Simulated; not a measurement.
# BeBH (singlet): one geometry, many settings at distance B1–Be2 = 4.569 Å

Aim: run BeBH (singlet) at one geometry under a spread of methods and options, and see what each costs and gives.

The runs use an electronic-structure code, Gaussian basis; the settings change from run to run.

52 further runs of the same task are left out: 33 for a known fault of the program, 13 that didn't finish, 6 set aside as unsound or not needed. Runs told in other sessions of the task aren't counted.

### 1 The geometry

The geometry derives from a PBE0/def2-TZVP stationary point (not a proven minimum). One bond is set to the value named and the two fragments are kept rigid.

3 atoms, charge 0, spin multiplicity 1.

Atoms are counted from 1 here; the program's logs count them from 0.

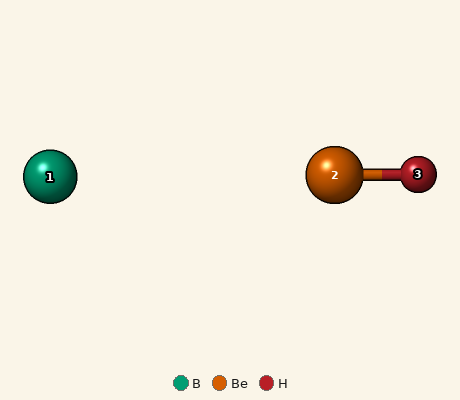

The structure; boron teal, beryllium orange, hydrogen red; atoms are numbered from 1 in the order of the file.

### 2 CASCI(4,7)/6-31G*

The input, in.yaml:

```yaml
crystal:
  periodic: [false, false, false]
  atoms:
    - {symbol: B, position_ang: [0.000000, 0.000000, 3.494226]}
    - {symbol: Be, position_ang: [0.000000, 0.000000, -1.074774]}
    - {symbol: H, position_ang: [0.000000, 0.000000, -2.419453]}
basis:
  gaussian: {orbitals: "6-31G*", fitting: {mean_field: def2-universal-jkfit}}
correlation: {active_space: {window: {electrons: 4, orbitals: 7}, fixed_orbitals: true, states: [{multiplicity: 1, weights: [1, 0.5, 0.5]}, {multiplicity: 3, weights: [1]}], root: 2}}
```

Command:

```
$ dft run in.yaml --threads 1 --pin off --events-out ev --progress --plain --max-ram 2393MiB
```

Standard output:

```text
Functional definition: HF
  name "HF"
  cite "Fock, Z. Phys. 61, 126 (1930) doi:10.1007/BF01340294"
  parent pbe
  exchange = exact_x
  correlation = 0
144 factors; integrals over basis functions are off by at most 4.2e-1 eV
mean field evaluation 1: about -1072.9845 eV, gradient 1.3e1 eV
mean field evaluation 2: about -1071.6585 eV, gradient 2.3e1 eV
mean field evaluation 4: about -1076.5836 eV, gradient 1.6e0 eV
mean field evaluation 8: about -1076.6031 eV, gradient 1.0e-4 eV
mean field evaluation 16: about -1076.3688 eV, gradient 5.0e0 eV
mean field -1076.60309205 eV, -39.5644338850 hartree, gradient 8.9e-7 eV, S^2 0.000000; 2 other end points of the search recorded, 0 dependent functions left out
reference -1076.60309205 eV, -39.5644338850 hartree; 5, 5 occupied and 27, 27 virtual orbitals, 144 factors
state -1079.18451750 eV, -39.6592995206 hartree
state -1079.00965201 eV, -39.6528733324 hartree
state -1079.00965201 eV, -39.6528733324 hartree
state -1079.11479175 eV, -39.6567371467 hartree
Total energy: -1079.00965201 eV, -39.6528733324 hartree
```

It took 0.09 s on 1 thread of Intel Xeon at 2.60GHz, shared host.

From the report: 113 determinants; active occupations (of the averaged states) 1.99, 1.03, 0.63, 0.17, 0.17, 0.01, 0.01.

### 3 CASSCF(4,3)/cc-pVDZ

The input, in.yaml:

```yaml
crystal:
  periodic: [false, false, false]
  atoms:
    - {symbol: B, position_ang: [0.000000, 0.000000, 3.494226]}
    - {symbol: Be, position_ang: [0.000000, 0.000000, -1.074774]}
    - {symbol: H, position_ang: [0.000000, 0.000000, -2.419453]}
basis:
  gaussian: {orbitals: cc-pVDZ, fitting: {mean_field: def2-universal-jkfit}, point_charges: [{charge: 1.00, position_ang: [3.043, 0.182, -0.815]}]}
correlation: {active_space: {window: {electrons: 4, orbitals: 3}}}
```

Launched as before.

Standard output:

```text
Functional definition: HF
  name "HF"
  cite "Fock, Z. Phys. 61, 126 (1930) doi:10.1007/BF01340294"
  parent pbe
  exchange = exact_x
  correlation = 0
144 factors; integrals over basis functions are off by at most 4.3e-1 eV
mean field evaluation 1: about -1075.9441 eV, gradient 1.2e1 eV
mean field evaluation 2: about -1077.2929 eV, gradient 9.9e0 eV
mean field evaluation 4: about -1078.0885 eV, gradient 1.0e0 eV
mean field evaluation 8: about -1062.7387 eV, gradient 5.0e0 eV
mean field evaluation 16: about -1077.5806 eV, gradient 3.9e0 eV
mean field -1078.10027753 eV, -39.6194544366 hartree, gradient 2.3e-6 eV, S^2 0.000000; 2 other end points of the search recorded, 0 dependent functions left out
reference -1078.10027753 eV, -39.6194544366 hartree; 5, 5 occupied and 28, 28 virtual orbitals, 144 factors
state -1080.01977926 eV, -39.6899948242 hartree
Total energy: -1080.01977926 eV, -39.6899948242 hartree
```

Wall time 0.21 s (1 thread of Intel Xeon at 2.60GHz, shared host).

From the report: 9 determinants; active occupations 2.00, 1.31, 0.69.

### 4 CCSDT(Q)/B on RHF/def2-SVPD

The input, in.yaml:

```yaml
crystal:
  periodic: [false, false, false]
  atoms:
    - {symbol: B, position_ang: [0.000000, 0.000000, 3.494226]}
    - {symbol: Be, position_ang: [0.000000, 0.000000, -1.074774]}
    - {symbol: H, position_ang: [0.000000, 0.000000, -2.419453]}
basis:
  gaussian: {orbitals: def2-SVPD}
magnetization: {spin_polarized: false}
correlation: {method: ccsdt_q_b, electrons: outside_noble_gas}
```

The command is unchanged.

Standard output (excerpt; [...] marks lines left out):

```text
Functional definition: HF
  name "HF"
  cite "Fock, Z. Phys. 61, 126 (1930) doi:10.1007/BF01340294"
  parent pbe
[...]
732 factors; integrals over basis functions are off by at most 2.0e-7 eV
[...]
mean field -1075.96232770 eV, -39.5408862293 hartree, gradient 3.2e-6 eV, S^2 0.000000; 4 other end points of the search recorded, 0 dependent functions left out; unrestricted orbitals would lower it
[...]
determinant -1075.96232770 eV, -39.5408862293 hartree, with singles and doubles -1080.94714226 eV, -39.7240747857 hartree
determinant -1073.92477812 eV, -39.4660076635 hartree, with singles and doubles -1079.56883627 eV, -39.6734229751 hartree
determinant -1072.92446669 eV, -39.4292468964 hartree, with singles and doubles -1077.56662889 eV, -39.5998432107 hartree
unrestricted determinant -1078.56377522 eV, -39.6364876626 hartree, S^2 1.0129
2 core orbitals not correlated: weight in the atoms' cores, before any rotation towards them, 1.000 or more for the frozen orbitals, at most 0.000 for the correlated occupied ones
reference -1075.96232770 eV, -39.5408862293 hartree; 3, 3 occupied and 35, 35 virtual orbitals, 732 factors
second order -3.13930797 eV of doubles, -0.00000000 eV of singles
cycle   1  -3.38165728 eV  change    -1.0e0 eV  update   1.6e-1
[...]
cycle  28  -5.28008119 eV  change   -7.7e-8 eV  update   2.7e-8
perturbative correction -0.00528591 eV, -0.0001942536 hartree
WARN: these amplitudes may be one of several solutions (largest doubles amplitude 0.75, level shift 3.79 eV)
Total energy: -1081.24769479 eV, -39.7351198877 hartree
```

Run time: 8 s. Hardware: 1 thread of Intel Xeon at 2.60GHz, shared host.

From the report: correlation -5.2854 eV; T1 0.073; largest double amplitude 0.75. The report flags that the cluster equations may have other roots.

### 5 HF/cc-pVDZ

The input, in.yaml:

```yaml
crystal:
  periodic: [false, false, false]
  atoms:
    - {symbol: B, position_ang: [0.000000, 0.000000, 3.494226]}
    - {symbol: Be, position_ang: [0.000000, 0.000000, -1.074774]}
    - {symbol: H, position_ang: [0.000000, 0.000000, -2.419453]}
basis:
  gaussian: {orbitals: cc-pVDZ}
magnetization: {spin_polarized: true, initial_magnetization: 0}
hamiltonian: {xc: hf}
accuracy: high
scf: {lower_state_search: full}
output: {orbitals: {seedname: orbitals}}
```

Same command.

Standard output (excerpt; [...] marks lines left out):

```text
Functional definition: HF
  name "HF"
  cite "Fock, Z. Phys. 61, 126 (1930) doi:10.1007/BF01340294"
  parent pbe
[...]
602 factors; integrals over basis functions are off by at most 1.9e-8 eV
[...]
mean field -1079.74787866 eV, -39.6800026615 hartree, gradient 1.6e-8 eV, S^2 1.010457; 8 other end points of the search recorded, 0 dependent functions left out
reference -1079.74787866 eV, -39.6800026615 hartree; 5, 5 occupied and 28, 28 virtual orbitals, 602 factors
Total energy: -1079.74787866 eV, -39.6800026615 hartree
```

Run time: 0.75 s. Hardware: 1 thread of Intel Xeon at 2.60GHz, shared host.

From the report: ⟨S²⟩ of the determinant 1.010 (pure singlet: 0.00). The determinant of HF (⟨S²⟩ 1.01) is far from a pure spin state, so its energy mixes those of several spin states; that is harmless only where they are near-degenerate.

### 6 BCCD on UHF/aug-cc-pVDZ

The input, in.yaml:

```yaml
crystal:
  periodic: [false, false, false]
  atoms:
    - {symbol: B, position_ang: [0.000000, 0.000000, 3.494226]}
    - {symbol: Be, position_ang: [0.000000, 0.000000, -1.074774]}
    - {symbol: H, position_ang: [0.000000, 0.000000, -2.419453]}
basis:
  gaussian: {orbitals: aug-cc-pVDZ}
magnetization: {spin_polarized: true, initial_magnetization: 0}
correlation: {method: bccd, electrons: outside_noble_gas, diis_vectors: 1}
```

The command is unchanged.

Standard output (excerpt; [...] marks lines left out):

```text
Functional definition: HF
  name "HF"
  cite "Fock, Z. Phys. 61, 126 (1930) doi:10.1007/BF01340294"
  parent pbe
[...]
523 factors; integrals over basis functions are off by at most 1.1e-3 eV
[...]
mean field -1079.78589635 eV, -39.6813997857 hartree, gradient 1.7e-6 eV, S^2 1.013419; 23 other end points of the search recorded, 0 dependent functions left out
determinant -1079.78589635 eV, -39.6813997857 hartree, with singles and doubles -1082.51125493 eV, -39.7815548663 hartree
determinant -1079.76161117 eV, -39.6805073217 hartree, with singles and doubles -1082.49925159 eV, -39.7811137515 hartree
determinant -1077.21418903 eV, -39.5868912849 hartree, with singles and doubles -1080.02920834 eV, -39.6903413364 hartree
determinant -1077.14014368 eV, -39.5841701685 hartree, with singles and doubles -1079.94462468 eV, -39.6872329444 hartree
determinant -1077.12856263 eV, -39.5837445727 hartree, with singles and doubles -1079.93085492 eV, -39.6867269150 hartree
determinant -1076.34247976 eV, -39.5548565602 hartree, with singles and doubles -1081.13463766 eV, -39.7309651147 hartree
determinant -1079.78589635 eV, -39.6813997857 hartree, with singles and doubles -1082.49053390 eV, -39.7807933824 hartree
determinant -1079.76161117 eV, -39.6805073217 hartree, with singles and doubles -1082.48133718 eV, -39.7804554092 hartree
2 core orbitals not correlated: weight in the atoms' cores, before any rotation towards them, 1.000 or more for the frozen orbitals, at most 0.000 for the correlated occupied ones
reference -1079.78589635 eV, -39.6813997857 hartree; 3, 3 occupied and 50, 50 virtual orbitals, 523 factors
second order -1.79488376 eV of doubles, -0.00000000 eV of singles
cycle   1  -2.70448042 eV  change    1.6e-4 eV  update   1.7e-3
[...]
cycle  13  -2.70331752 eV  change    3.2e-7 eV  update   7.1e-6
Total energy: -1082.48921387 eV, -39.7807448722 hartree
```

It took 9 s on 1 thread of Intel Xeon at 2.60GHz, shared host.

From the report: ⟨S²⟩ of the determinant 1.013 (pure singlet: 0.00); correlation -2.7033 eV; largest double amplitude 0.07. The determinant of BCCD (⟨S²⟩ 1.01) is far from a pure spin state, so its energy mixes those of several spin states; that is harmless only where they are near-degenerate.

### 7 BCCD(T) on RHF/6-31++G**

The input, in.yaml:

```yaml
crystal:
  periodic: [false, false, false]
  atoms:
    - {symbol: B, position_ang: [0.000000, 0.000000, 3.494226]}
    - {symbol: Be, position_ang: [0.000000, 0.000000, -1.074774]}
    - {symbol: H, position_ang: [0.000000, 0.000000, -2.419453]}
basis:
  gaussian: {orbitals: "6-31++G**", fitting: {mean_field: def2-universal-jkfit}}
magnetization: {spin_polarized: false}
correlation: {method: bccd_t, electrons: outside_noble_gas, diis_vectors: 4}
accuracy: high
scf: {lower_state_search: light}
```

The command is unchanged.

Standard output (excerpt; [...] marks lines left out):

```text
Functional definition: HF
  name "HF"
  cite "Fock, Z. Phys. 61, 126 (1930) doi:10.1007/BF01340294"
  parent pbe
[...]
144 factors; integrals over basis functions are off by at most 4.2e-1 eV
[...]
mean field -1077.07884273 eV, -39.5819174002 hartree, gradient 1.9e-8 eV, S^2 0.000000; 4 other end points of the search recorded, 0 dependent functions left out; unrestricted orbitals would lower it
[...]
determinant -1077.07884273 eV, -39.5819174002 hartree, with singles and doubles -1081.56765418 eV, -39.7468781781 hartree
determinant -1075.06666764 eV, -39.5079713294 hartree, with singles and doubles -1080.61951859 eV, -39.7120348379 hartree
determinant -1074.09132724 eV, -39.4721282307 hartree, with singles and doubles -1078.59742892 eV, -39.6377244132 hartree
unrestricted determinant -1079.63759394 eV, -39.6759497727 hartree, S^2 1.0068
2 core orbitals not correlated: weight in the atoms' cores, before any rotation towards them, 1.000 or more for the frozen orbitals, at most 0.000 for the correlated occupied ones
reference -1077.07884273 eV, -39.5819174002 hartree; 3, 3 occupied and 39, 39 virtual orbitals, 144 factors
second order -3.08941415 eV of doubles, -0.00000000 eV of singles
cycle   1  -3.41360073 eV  change   -9.6e-1 eV  update   1.6e-1
[...]
cycle  34  -4.81887020 eV  change  -1.8e-10 eV  update  3.9e-10
perturbative correction -0.37732686 eV, -0.0138665065 hartree
WARN: these amplitudes may be one of several solutions (largest doubles amplitude 0.62, level shift 3.21 eV)
Total energy: -1082.27503980 eV, -39.7728741201 hartree
```

Run time: 1.4 s. Hardware: 1 thread of Intel Xeon at 2.60GHz, shared host.

From the report: correlation -5.1962 eV; largest double amplitude 0.62. The report flags that the cluster equations may have other roots.

### 8 MP2 on RHF/cc-pVDZ

The input, in.yaml:

```yaml
crystal:
  periodic: [false, false, false]
  atoms:
    - {symbol: B, position_ang: [0.000000, 0.000000, 3.494226]}
    - {symbol: Be, position_ang: [0.000000, 0.000000, -1.074774]}
    - {symbol: H, position_ang: [0.000000, 0.000000, -2.419453]}
basis:
  gaussian: {orbitals: cc-pVDZ, fitting: {mean_field: def2-universal-jkfit}}
magnetization: {spin_polarized: false}
correlation: {method: mp2, electrons: valence}
scf: {lower_state_search: light}
output: {forces: true}
```

Launched as before.

Standard output (excerpt; [...] marks lines left out):

```text
Functional definition: HF
  name "HF"
  cite "Fock, Z. Phys. 61, 126 (1930) doi:10.1007/BF01340294"
  parent pbe
[...]
144 factors; integrals over basis functions are off by at most 4.3e-1 eV
[...]
mean field -1077.11783659 eV, -39.5833503981 hartree, gradient 8.8e-7 eV, S^2 0.000000; 2 other end points of the search recorded, 0 dependent functions left out; unrestricted orbitals would lower it
unrestricted determinant -1079.74871451 eV, -39.6800333782 hartree, S^2 1.0105
1 core orbitals not correlated: weight in the atoms' cores, before any rotation towards them, 1.000 or more for the frozen orbitals, at most 0.000 for the correlated occupied ones
reference -1077.11783659 eV, -39.5833503981 hartree; 4, 4 occupied and 28, 28 virtual orbitals, 144 factors
second order -3.23417468 eV of doubles, -0.00000000 eV of singles
[...]
Total energy: -1080.35201128 eV, -39.7022041255 hartree
Atom 0 at     0.000000     0.000000     3.494226 Å, force    -0.000000     0.000000    -0.440396 eV/Å
Atom 1 at     0.000000     0.000000    -1.074774 Å, force     0.000000    -0.000000     0.602151 eV/Å
Atom 2 at     0.000000     0.000000    -2.419453 Å, force     0.000000     0.000000    -0.161755 eV/Å
Dipole moment:    -0.000000     0.000000     0.120624 e Å
```

It took 0.15 s on 1 thread of Intel Xeon at 2.60GHz, shared host.

### 9 MP2 on RHF/cc-pVDZ

The input, in.yaml:

```yaml
crystal:
  periodic: [false, false, false]
  atoms:
    - {symbol: B, position_ang: [0.000000, 0.000000, 3.494226]}
    - {symbol: Be, position_ang: [0.000000, 0.000000, -1.074774]}
    - {symbol: H, position_ang: [0.000000, 0.000000, -2.419453]}
basis:
  gaussian: {orbitals: cc-pVDZ}
magnetization: {spin_polarized: false}
correlation: {method: mp2, electrons: all}
output: {forces: true}
```

Same command.

Standard output (excerpt; [...] marks lines left out):

```text
Functional definition: HF
  name "HF"
  cite "Fock, Z. Phys. 61, 126 (1930) doi:10.1007/BF01340294"
  parent pbe
[...]
307 factors; integrals over basis functions are off by at most 9.0e-4 eV
[...]
mean field -1077.11566002 eV, -39.5832704104 hartree, gradient 1.8e-6 eV, S^2 0.000000; 2 other end points of the search recorded, 0 dependent functions left out; unrestricted orbitals would lower it
[...]
unrestricted determinant -1079.74782310 eV, -39.6800006195 hartree, S^2 1.0105
reference -1077.11566002 eV, -39.5832704104 hartree; 5, 5 occupied and 28, 28 virtual orbitals, 307 factors
second order -3.26979161 eV of doubles, -0.00000000 eV of singles
[...]
Total energy: -1080.38545163 eV, -39.7034330358 hartree
Atom 0 at     0.000000     0.000000     3.494226 Å, force    -0.000000     0.000000    -0.440483 eV/Å
Atom 1 at     0.000000     0.000000    -1.074774 Å, force     0.000000     0.000000     0.602721 eV/Å
Atom 2 at     0.000000     0.000000    -2.419453 Å, force     0.000000     0.000000    -0.162238 eV/Å
Dipole moment:    -0.000000     0.000000     0.119664 e Å
```

Wall time 0.3 s (1 thread of Intel Xeon at 2.60GHz, shared host).

### 10 NEVPT4(SD)(6,6)/cc-pVDZ

in.yaml, as its differences from that of step 9:

```diff
@@ -8,4 +8,2 @@
   gaussian: {orbitals: cc-pVDZ}
-magnetization: {spin_polarized: false}
-correlation: {method: mp2, electrons: all}
-output: {forces: true}
+correlation: {method: fic_nevpt4_sd, electrons: valence, active_space: {window: {electrons: 6, orbitals: 6}}}
```

Same command.

Standard output:

```text
Functional definition: HF
  name "HF"
  cite "Fock, Z. Phys. 61, 126 (1930) doi:10.1007/BF01340294"
  parent pbe
  exchange = exact_x
  correlation = 0
307 factors; integrals over basis functions are off by at most 9.0e-4 eV
mean field evaluation 1: about -1073.7455 eV, gradient 1.3e1 eV
mean field evaluation 2: about -1073.7829 eV, gradient 1.3e1 eV
mean field evaluation 4: about -1076.9680 eV, gradient 4.2e0 eV
mean field evaluation 8: about -1077.1157 eV, gradient 9.6e-5 eV
mean field evaluation 16: about -1076.8974 eV, gradient 4.5e0 eV
mean field -1077.11566002 eV, -39.5832704104 hartree, gradient 1.8e-6 eV, S^2 0.000000; 2 other end points of the search recorded, 0 dependent functions left out; unrestricted orbitals would lower it
reference -1077.11566002 eV, -39.5832704104 hartree; 5, 5 occupied and 28, 28 virtual orbitals, 307 factors
state -1080.59279849 eV, -39.7110528923 hartree
state -1080.59279849 eV, -39.7110528923 hartree; corrected -1082.36798510 eV, -39.7762897971 hartree
Total energy: -1082.36798510 eV, -39.7762897971 hartree
```

Run time: 0.84 s. Hardware: 1 thread of Intel Xeon at 2.60GHz, shared host.

From the report: 104 determinants; active occupations 2.00, 1.89, 1.27, 0.73, 0.05, 0.05.

### 11 All runs side by side

Where basis and cores are those of an earlier FCI/cc-pVDZ run (-1082.4662 eV), and the records show the same count of frozen orbitals and kind of state, the miss against it is given; a blank cell means that this couldn't be shown. † marks a result that the program doubts.

| level | correlated | functions | energy (eV) | from FCI (meV) | time |
| --- | --- | --- | --- | --- | --- |
| CASCI(4,7)/6-31G* (excited root 2 of an average) |  | 32 | -1079.0097 |  | 0.09 s |
| CASSCF(4,3)/cc-pVDZ (beside a point charge) |  | 33 | -1080.0198 |  | 0.21 s |
| CCSDT(Q)/B on RHF/def2-SVPD † | outside noble gas | 40 | -1081.2477 |  | 8 s |
| HF/cc-pVDZ |  | 33 | -1079.7479 | 2718.3 | 0.75 s |
| BCCD on UHF/aug-cc-pVDZ | outside noble gas | 55 | -1082.4892 |  | 9 s |
| BCCD(T) on RHF/6-31++G** † | outside noble gas | 44 | -1082.2750 |  | 1.4 s |
| MP2 on RHF/cc-pVDZ | valence | 33 | -1080.3520 |  | 0.15 s |
| MP2 on RHF/cc-pVDZ | all | 33 | -1080.3855 |  | 0.3 s |
| NEVPT4(SD)(6,6)/cc-pVDZ | valence | 33 | -1082.3680 |  | 0.84 s |

### 12 Summary of results

| quantity | value |
| --- | --- |
| runs | 9 |
| quickest | CASCI(4,7)/6-31G* (excited root 2 of an average), 0.09 s |
| slowest | BCCD on UHF/aug-cc-pVDZ, 9 s |

Total energies in different bases, with other cores or another treatment of relativity can't be set against each other. BCCD on UHF/aug-cc-pVDZ took 100 times as long as CASCI(4,7)/6-31G* (excited root 2 of an average); the jobs differ in more than the method. Hartree-Fock, CASSCF and CASCI lack dynamic correlation by design.
